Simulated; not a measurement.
# Decaying states in the gap of LiGeN

Wanted: the complex bands of LiGeN across its gap.

Calculated with an electronic-structure code; PBE DFT, plane waves, PAW files, in the first sound run; inputs show where later runs differ.

### 1. The starting structure

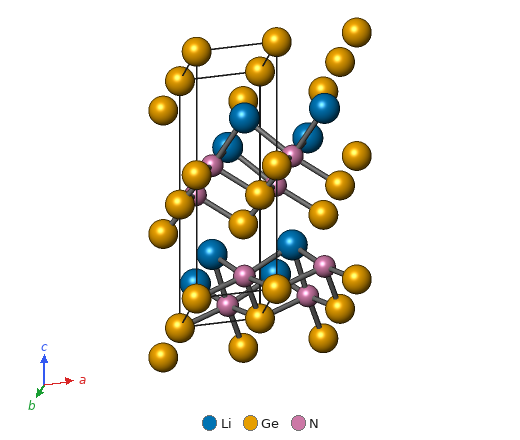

The cell as given, from a free direction (lithium blue, germanium orange, nitrogen pink). 2×2×1 cells are drawn. Bonds to atoms that aren't drawn are left out. Some periodic images of atoms are drawn too.

Structure file:

```cif
data_structure
_symmetry_space_group_name_H-M 'P 1'
_symmetry_Int_Tables_number 1
_cell_length_a 3.0124
_cell_length_b 3.0124
_cell_length_c 9.4195
_cell_angle_alpha 90.000
_cell_angle_beta 90.000
_cell_angle_gamma 120.000
_cell_volume 74.03
loop_
_atom_site_label
_atom_site_type_symbol
_atom_site_fract_x
_atom_site_fract_y
_atom_site_fract_z
_atom_site_occupancy
Li1 Li 0.66667 0.33333 0.74339 1
Li2 Li 0.33333 0.66667 0.24339 1
Ge3 Ge 0.00000 0.00000 0.49802 1
Ge4 Ge 0.00000 0.00000 0.99802 1
N5 N 0.33333 0.66667 0.60322 1
N6 N 0.66667 0.33333 0.10322 1
```

### 2. The bulk crystal and its band edges

The energy window and the wavevectors of the next steps follow from the band edges, so these are searched first, off the mesh as well.

The input, input.yaml:

```yaml
crystal:
  lattice:
    - [3.0124085355, 0.0, 0.0]
    - [-1.5062042677, 2.6088223183, 0.0]
    - [0.0, 0.0, 9.419459]
  atoms:
    - { symbol: Li, position: [0.6666666667, 0.3333333333, 0.743392] }
    - { symbol: Li, position: [0.3333333333, 0.6666666667, 0.243392] }
    - { symbol: Ge, position: [0.0, 0.0, 0.498023] }
    - { symbol: Ge, position: [0.0, 0.0, 0.998023] }
    - { symbol: "N", position: [0.3333333333, 0.6666666667, 0.603223] }
    - { symbol: "N", position: [0.6666666667, 0.3333333333, 0.103223] }
kpoints:
  mp_grid: { grid: [9, 9, 3] }
  band_path: { path: [VBM, CBM], npoints: 30 }
scf:
  occupations: { method: fixed }
hamiltonian:
  xc: pbe
output:
  eigenvalues: true
```

Command:

```bash
$ dft run input.yaml --threads 2 --pin off --max-ram 4096MiB --backend cpu --events-out ev --progress --plain --runs-dir out
```

Numbers of over 12 decimals in the logs are rounded to 6 here.

Output:

```text
Engine: dft, aarch64-unknown-linux-gnu
Pseudopotentials: kind: paw
Pseudopotential: Li, paw, valence charge 3, recommended cutoff 420 eV (normal), Li.paw
Pseudopotential: Ge, paw, valence charge 14, recommended cutoff 420 eV (normal), Ge.paw
Pseudopotential: N, paw, valence charge 5, recommended cutoff 420 eV (normal), N.paw
Functional definition: PBE
  parameter kappa = 0.804
  parameter beta = 0.066725
  exchange = pbe_x(kappa = kappa, mu = beta*pi^2/3)
  correlation = pbe_c(beta = beta)
Crystal: 6 atoms, lattice volume = 74.026 Å³
Basis set: ecut = 420 eV, 1399 PW (Γ)
Bands: 28, of which v1, the nominal top of the filled ones, is band 22 counted from 1 (21 counted from 0)
Symmetry: 12 space group operations
Space group: P63mc (ITA 186), of the structure as read, at distance tolerance 4.2e-5 Å
k-points: 24 of 243 (time reversal used)
Non-local potential: Li, projectors of the file, l = 0: 3, l = 1: 2, l = 2: 1
Non-local potential: Ge, projectors of the file, l = 0: 2, l = 1: 2, l = 2: 3, l = 3: 1
Non-local potential: N, projectors of the file, l = 0: 2, l = 1: 2, l = 2: 1
PAW form: soft (Blöchl's): semilocal exchange-correlation on the pseudo side does not see the compensation charge
PAW one-centre angular grid: Li, 110 points (default); XC on 64 Gauss nodes
PAW one-centre angular grid: Ge, 590 points (default); XC on 64 Gauss nodes
PAW one-centre angular grid: N, 110 points (default); XC on 64 Gauss nodes
Initial density: superposition of atomic densities (neutral atoms: chi_scale 0, normalization atom), corrected by the library's trained network
Initial wavefunctions: pseudopotential atomic-orbital guess
Functional: x = pbe(κ = 0.804, μ = 0.219515), c = pbe(β = 0.066725)
SCF iter   1: F=—  HF=-9769.105329 eV  |F-HF|=—  |Δ(HF+E_count)|=         —  Δρ=3.24e-3  dr2=1.04e-2  ethr=1.77e-3  ⟨swp⟩=4.8  Hψ=2391  notcnv=0  defer=96
preconditioner: auto → Resta (q_TF=auto, 2.502 Å⁻¹)  ε∞=2.8  [insulator: Δε(μ)=1.609 eV  Ē_g=20.103 eV  n_scr=24 (ndim 8)  ℏωp=27.3 eV  f_vac=0.000  ε∞_Penn≈2.8]
SCF iter   2: F=—  HF=-9769.102783 eV  |F-HF|=—  |Δ(HF+E_count)|=   2.55e-3  Δρ=1.49e-3  dr2=1.46e-3  ethr=2.37e-5  ⟨swp⟩=2.3  Hψ=1052  notcnv=0  defer=96
SCF iter   3: F=—  HF=-9769.102699 eV  |F-HF|=—  |Δ(HF+E_count)|=   8.35e-5  Δρ=7.02e-4  dr2=3.56e-4  ethr=3.32e-6  ⟨swp⟩=2.1  Hψ=925  notcnv=0  defer=96
SCF iter   4: F=—  HF=-9769.102765 eV  |F-HF|=—  |Δ(HF+E_count)|=   6.54e-5  Δρ=1.31e-4  dr2=8.94e-6  ethr=8.10e-7  ⟨swp⟩=2.0  Hψ=893  notcnv=0  defer=96
SCF iter   5: F=—  HF=-9769.102771 eV  |F-HF|=—  |Δ(HF+E_count)|=   6.53e-6  Δρ=4.25e-5  dr2=1.21e-6  ethr=2.03e-8  ⟨swp⟩=2.0  Hψ=807  notcnv=0  defer=46
SCF iter   6: F=-9769.102772 eV  HF=-9769.102772 eV  |F-HF|=7.37e-9  |Δ(HF+E_count)|=   8.06e-7  Δρ=7.05e-6  dr2=2.46e-8  ethr=2.27e-10  ⟨swp⟩=6.9  Hψ=2759  notcnv=0
SCF 1 converged in 6 iterations: F = -9769.102772 eV  dr2 = 2.46e-8
  greatest PAW one-centre occupation: 1.000 electrons in one spin orbital (limit 2), on the Li atom at site 1 (counted from 0), in its partial waves of l = 0
NSCF: frozen V_eff on 28 k-points
NSCF: frozen V_eff on 28 k-points
[...]
SCF converged after 6 iterations
Free energy (F): -9769.102772 eV
Harris-Foulkes:  -9769.102772 eV  (|F-HF|=7.37e-9)
Internal energy: -9769.102772 eV  (E = F + TS)
E sigma→0 (E₀):  -9769.102772 eV
Fermi energy:    7.602829 eV
--- Per-component energies (eV) ---
  E_band       = -444.261454
  E_kinetic    = 527.719741
  E_local      = -5888.732120  (includes V_loc(G=0)·N_el)
  E_nonlocal   = 862.996354
  E_hartree    = 2526.834887
  E_xc         = -293.965792
  E_vxc        = -311.308028  (∫ρ·V_xc dr)
  E_paw        = -4335.957654  (= ΣΔE_a)
  E_vpaw       = -688.613621  (= ΣTr[D̂ρ^β])
  E_aug_tail   = 0.001004  (compensation charges beyond the density's cutoff)
  E_ewald      = -3167.999191
  E_smearing   = -0.000000  (= −TS)
  E_closure    = -0.000000  (closes the sum)
  Σ components = -9769.102772   (vs F -9769.102772, Δ=0.00e0)
--- Band table (eV; the first three rows and the last of 24) ---
  k-point 0: bands = [... 18 lower, 6.5046, 6.5061, 6.5061, 7.3256, 10.1749, 11.1343, 14.8011, 15.2044, ... 2 higher]
  k-point 1: bands = [... 18 lower, 6.5051, 6.5058, 6.5058, 6.7051, 10.5436, 10.9872, 14.9005, 15.1030, ... 2 higher]
  k-point 2: bands = [... 18 lower, 5.6583, 6.2739, 6.2916, 7.4527, 10.8118, 11.8790, 14.6548, 14.7195, ... 2 higher]
  k-point 23: bands = [... 18 lower, 4.5097, 4.5097, 6.5717, 7.1230, 10.0568, 10.0568, 12.0172, 12.0172, ... 2 higher]
```

Wall time 46 s (2 threads of Arm Neoverse N1, shared host); peak memory 0.31 GiB; 50 s of CPU time.

This step gave:

* free energy: -9769.1028 eV
* Fermi energy: 7.603 eV
* gap on the k-mesh: 1.628 eV
* gap on path: 1.450 eV, by band count; negative where bands overlap
* direct gap on path: 2.433 eV
* edge places on path: 0, 0.7414 1/A along the path

Electronic bands along the path, in eV, zero at the Fermi level (highest filled level under fixed occupations); v1 is the highest filled band, c1 the lowest empty one:

```csv
point,v4,v3,v2,v1,c1,c2,c3,c4
VBM,-2.50,-2.48,-1.66,0.02,4.47,4.85,4.96,5.71
CBM,-2.69,-2.64,-1.13,-0.98,1.47,2.18,5.04,5.14
```

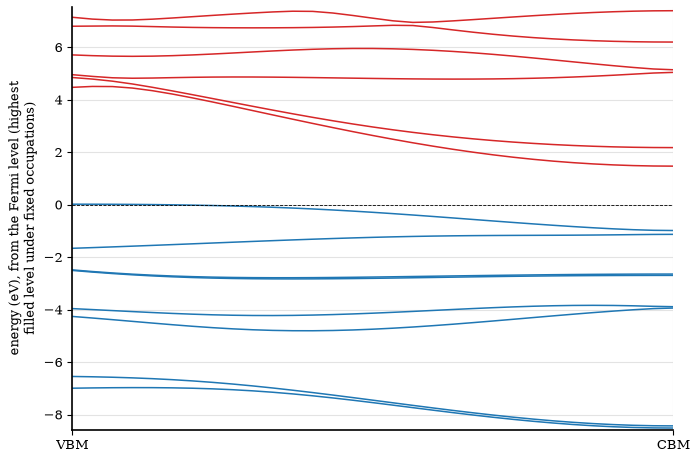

Electronic bands along the path; lines of filled and empty bands in two colours.

The searched edges give 1.45 eV, under the 1.63 eV of the mesh, which misses an edge.

### 3. Complex bands, plane (001), k-mesh 9×9×3

This step: PBE DFT, plane waves, PAW files; complex bands by layer matching along the plane's normal.

The same crystal is laid in a cell whose first two vectors span the (001) plane (indices of the standard conventional cell, whose axes can be ordered otherwise than in the bulk input). At fixed energy and wavevector in the plane the solver finds all kz, real and complex. A few wavevectors are listed, (0, 0), (-0.5, 0) and (0.151, -0.1458) in units of the plane's reciprocal vectors; the slowest state needn't be among them.

The input, input.yaml:

```yaml
crystal:
  lattice:
    - [3.0124085355, 0.0, 0.0]
    - [1.5062042677, 2.6088223183, 0.0]
    - [0.0, 0.0, 9.419459]
  atoms:
    - { symbol: Li, position: [0.6666666667, 0.6666666667, 0.743392] }
    - { symbol: Li, position: [0.3333333333, 0.3333333333, 0.243392] }
    - { symbol: Ge, position: [0.0, 0.0, 0.498023] }
    - { symbol: Ge, position: [0.0, 0.0, 0.998023] }
    - { symbol: "N", position: [0.3333333333, 0.3333333333, 0.603223] }
    - { symbol: "N", position: [0.6666666667, 0.6666666667, 0.103223] }
kpoints:
  mp_grid: { grid: [9, 9, 3] }
scf:
  occupations: { method: fixed }
hamiltonian:
  xc: pbe
output:
  eigenvalues: true
  transmission:
    leads: [[0, 0]]
    kpoints: [[0.0, 0.0], [-0.5, 0.0], [0.151, -0.1458]]
    e_range: [-1.0, 2.45]
    de: 0.09
```

Output:

```text
[...]
Crystal: 6 atoms, lattice volume = 74.026 Å³
Basis set: ecut = 420 eV, 1399 PW (Γ)
Bands: 28, of which v1, the nominal top of the filled ones, is band 22 counted from 1 (21 counted from 0)
Symmetry: 12 space group operations
[...]
k-points: 24 of 243 (time reversal used)
[...]
SCF iter   1: F=—  HF=-9769.105327 eV  |F-HF|=—  |Δ(HF+E_count)|=         —  Δρ=3.24e-3  dr2=1.04e-2  ethr=1.77e-3  ⟨swp⟩=4.7  Hψ=2392  notcnv=0  defer=96
[...]
SCF iter   6: F=-9769.102772 eV  HF=-9769.102772 eV  |F-HF|=8.71e-9  |Δ(HF+E_count)|=   8.12e-7  Δρ=7.17e-6  dr2=2.54e-8  ethr=2.27e-10  ⟨swp⟩=6.9  Hψ=2749  notcnv=0
SCF 1 converged in 6 iterations: F = -9769.102772 eV  dr2 = 2.54e-8
[...]
transmission: 12 of 36 steps passed
transmission: 24 of 36 steps passed
transmission: 36 of 36 steps passed
SCF converged after 6 iterations
Free energy (F): -9769.102772 eV
[...]
Internal energy: -9769.102772 eV  (E = F + TS)
E sigma→0 (E₀):  -9769.102772 eV
Fermi energy:    7.602828 eV
[...]
--- Band table (eV; the first three rows and the last of 24) ---
  k-point 0: bands = [... 18 lower, 6.5046, 6.5061, 6.5061, 7.3256, 10.1749, 11.1343, 14.8011, 15.2044, ... 2 higher]
  k-point 1: bands = [... 18 lower, 6.5051, 6.5058, 6.5058, 6.7051, 10.5436, 10.9872, 14.9005, 15.1030, ... 2 higher]
  k-point 2: bands = [... 18 lower, 5.6583, 6.2739, 6.2916, 7.4527, 10.8118, 11.8790, 14.6548, 14.7195, ... 2 higher]
  k-point 23: bands = [... 18 lower, 4.5097, 4.5097, 6.5717, 7.1230, 10.0568, 10.0568, 12.0172, 12.0172, ... 2 higher]
--- Transmission ---
  basis      : 73 plane waves across, 12 finite elements along
  points     : 3, as listed
  energies   : 39 from -1.000000 to 2.420000 eV about the Fermi level, 0.090000 eV apart; the leads are filled to 0.813767 eV, and channels, transmission and decay are at 0.800000 eV
  crystal 0  : Ge2N2Li2, at the sites [0, 0], period 9.4195 Å: whole cells are its period
    offset         : up to 0.0000 Å between an atom of the period and one for which it stands
    channels       : 0.000000e0 a spin
    conductance    : none, the energies end too early or step too widely for 300 K: set another output.transmission.e_range or a lower de, or, where they end at an eighth of basis.ecutwfc, a higher one
    slowest decay  : 0.2114 /Å at (0.0000, 0.0000)
```

Run time: 21 s. Hardware: 2 threads; peak memory 0.34 GiB.

This step gave:

```yaml
level_to_which_the_leads_are_filled: 0.8138 eV from the Fermi level
decay_constant_at_the_filling_level_zone_centre: 0.2114 Å⁻¹
decay_constant_at_the_filling_level_slowest_listed_point: 0.2114 Å⁻¹
```

K parallel (0, 0); values up to 1.5 1/Å, a degenerate pair printed once or twice; energies at which all values exceed this have no row. Im kz of the slowest decaying states against energy, zero at the highest filled level on the SCF mesh:

```
energy (eV)  decay 1 (Å⁻¹)  decay 2 (Å⁻¹)  decay 3 (Å⁻¹)
    -1.0000           1.22              -              -
    -0.7300           1.34              -              -
    -0.4600           1.38              -              -
    -0.2800           1.39              -              -
    -0.0100          0.125           1.40              -
     0.2600          0.168           1.41              -
     0.5300          0.195           1.41              -
     0.7100          0.207           1.41           1.49
     0.9800          0.218           1.40           1.45
     1.2500          0.223           1.39           1.42
     1.5200          0.220           1.38           1.39
     1.7900          0.209           1.34           1.38
     1.9700          0.195           1.31           1.37
     2.2400          0.159           1.26           1.36
```

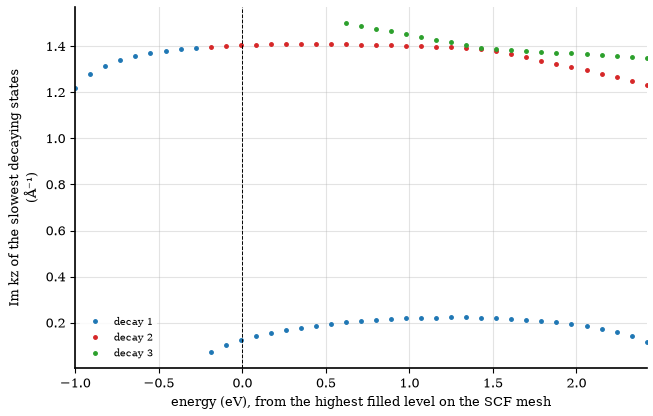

Im kz of the slowest decaying states against energy.

K parallel (-0.5, 0); values up to 1.5 1/Å, a degenerate pair printed once or twice; energies at which all values exceed this have no row. Table of Im kz of the slowest decaying states by energy, zero at the highest filled level on the SCF mesh:

```
energy (eV)  decay 1 (Å⁻¹)  decay 2 (Å⁻¹)  decay 3 (Å⁻¹)  decay 4 (Å⁻¹)
     -1.000          0.248          0.921           1.39              -
     -0.460          0.322          0.351          0.942           1.34
     -0.010          0.356          0.371          0.947           1.30
      0.530          0.323          0.393          0.944           1.25
      0.980          0.259          0.394          0.936           1.21
      1.520          0.375          0.920           1.15              -
      1.970          0.331          0.902           1.09              -
```

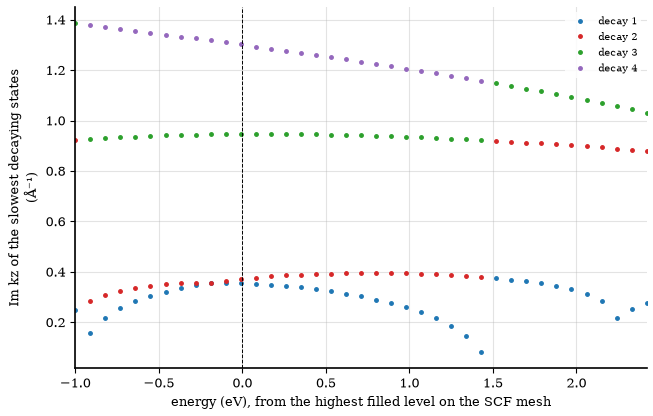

Im kz of the slowest decaying states, plotted against energy.

K parallel (0.151, -0.1458); values up to 1.5 1/Å, a degenerate pair printed once or twice; energies at which all values exceed this have no row. Im kz of the slowest decaying states against energy, zero at the highest filled level on the SCF mesh:

| energy (eV) | decay 1 (Å⁻¹) | decay 2 (Å⁻¹) | decay 3 (Å⁻¹) | decay 4 (Å⁻¹) |
| --- | --- | --- | --- | --- |
| -1.000 | 0.856 | 1.12 | - | - |
| -0.460 | 0.850 | 1.12 | - | - |
| -0.010 | 0.834 | 1.11 | - | - |
| 0.530 | 0.217 | 0.807 | 1.09 | - |
| 0.980 | 0.281 | 0.778 | 1.06 | - |
| 1.520 | 0.330 | 0.735 | 1.03 | - |
| 1.970 | 0.357 | 0.692 | 0.995 | 1.48 |

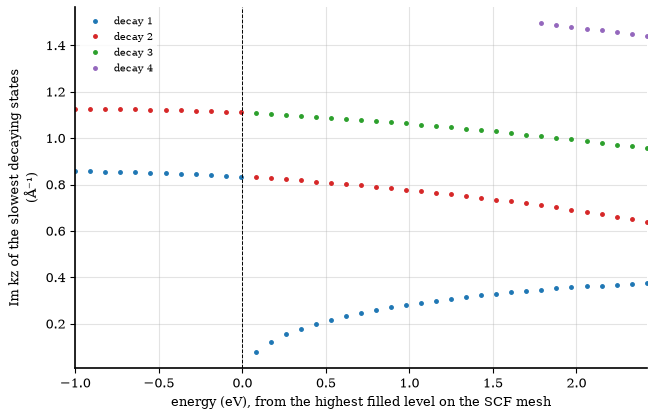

Im kz of the slowest decaying states, plotted against energy.

At the listed wavevectors the last open channel is at -0.01 eV and the next at +1.52 eV on the grid. At +0.80 eV, the grid energy nearest the filling level (the middle of the gap on the SCF mesh), the slowest state at the listed wavevectors decays with κ = 0.211 Å⁻¹, its amplitude falling by e over 4.7 Å. Through 1 nm of this crystal that state's transmission falls by exp(−2 × 0.211 Å⁻¹ × 10 Å) = 0.015.

### 4. Decay over the two-dimensional zone

The listed points could miss the slowest state, so one energy near mid-gap is solved on a mesh of 24×24.

Changes to input.yaml since step 3:

```diff
@@ -20,6 +20,2 @@
   eigenvalues: true
-  transmission:
-    leads: [[0, 0]]
-    kpoints: [[0.0, 0.0], [-0.5, 0.0], [0.151, -0.1458]]
-    e_range: [-1.0, 2.45]
-    de: 0.09
+  transmission: { leads: [[0, 0]], kmesh: [24, 24], e_range: [0.73, 0.74], de: 0.05 }
```

Output:

```text
[...]
Crystal: 6 atoms, lattice volume = 74.026 Å³
Basis set: ecut = 420 eV, 1399 PW (Γ)
Bands: 28, of which v1, the nominal top of the filled ones, is band 22 counted from 1 (21 counted from 0)
Symmetry: 12 space group operations
[...]
k-points: 24 of 243 (time reversal used)
[...]
SCF iter   1: F=—  HF=-9769.105327 eV  |F-HF|=—  |Δ(HF+E_count)|=         —  Δρ=3.24e-3  dr2=1.04e-2  ethr=1.77e-3  ⟨swp⟩=4.7  Hψ=2392  notcnv=0  defer=96
[...]
SCF iter   6: F=-9769.102772 eV  HF=-9769.102772 eV  |F-HF|=8.71e-9  |Δ(HF+E_count)|=   8.12e-7  Δρ=7.17e-6  dr2=2.54e-8  ethr=2.27e-10  ⟨swp⟩=6.9  Hψ=2749  notcnv=0
SCF 1 converged in 6 iterations: F = -9769.102772 eV  dr2 = 2.54e-8
[...]
transmission: 96 of 732 steps passed
transmission: 192 of 732 steps passed
[...]
transmission: 732 of 732 steps passed
SCF converged after 6 iterations
Free energy (F): -9769.102772 eV
[...]
Internal energy: -9769.102772 eV  (E = F + TS)
E sigma→0 (E₀):  -9769.102772 eV
Fermi energy:    7.602828 eV
[...]
--- Band table (eV; the first three rows and the last of 24) ---
  k-point 0: bands = [... 18 lower, 6.5046, 6.5061, 6.5061, 7.3256, 10.1749, 11.1343, 14.8011, 15.2044, ... 2 higher]
  k-point 1: bands = [... 18 lower, 6.5051, 6.5058, 6.5058, 6.7051, 10.5436, 10.9872, 14.9005, 15.1030, ... 2 higher]
  k-point 2: bands = [... 18 lower, 5.6583, 6.2739, 6.2916, 7.4527, 10.8118, 11.8790, 14.6548, 14.7195, ... 2 higher]
  k-point 23: bands = [... 18 lower, 4.5097, 4.5097, 6.5717, 7.1230, 10.0568, 10.0568, 12.0172, 12.0172, ... 2 higher]
--- Transmission ---
  basis      : 73 plane waves across, 12 finite elements along
  points     : 61, standing for a mesh of 24 x 24
  energies   : 1 from 0.730000 to 0.730000 eV about the Fermi level; the leads are filled to 0.813767 eV, and channels, transmission and decay are at 0.730000 eV
  crystal 0  : Ge2N2Li2, at the sites [0, 0], period 9.4195 Å: whole cells are its period
[...]
channels       : 0.000000e0 a spin
    conductance    : none, crystal 0 has no channel at the energies, or these end too early or step too widely for 300 K: set another output.transmission.e_range or a lower de, or, where they end at an eighth of basis.ecutwfc, a higher one
    slowest decay  : 0.2078 /Å at (0.0000, 0.0000)
```

Wall time 32 s (2 threads); peak memory 0.35 GiB.

Numbers from this step:

* least decay constant on the mesh: 0.2078 Å⁻¹

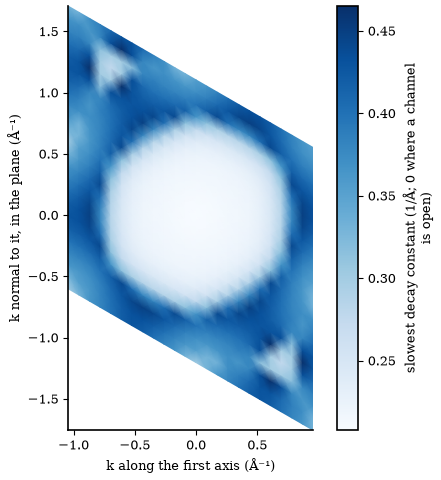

Slowest decay constant (1/Å; 0 where a channel is open) over k1 and k2. At 0.7300 eV from the Fermi level.

The least value on the mesh is 0.208 Å⁻¹ at +0.73 eV. At that energy the listed points give about 0.208 Å⁻¹ by interpolation, so the mesh holds no clearly slower state.

(Continued in part 2 of 2.)

[Logs are printed without paths, hosts, clocks, repeated set-up lines and the standing remarks that a program may print on its own settings, such as how far it seeks lower states.]

[Hosts, paths, dates, database ids (printed as entryN), source tags and the programs' standing remarks are cut or masked in the printed files.]
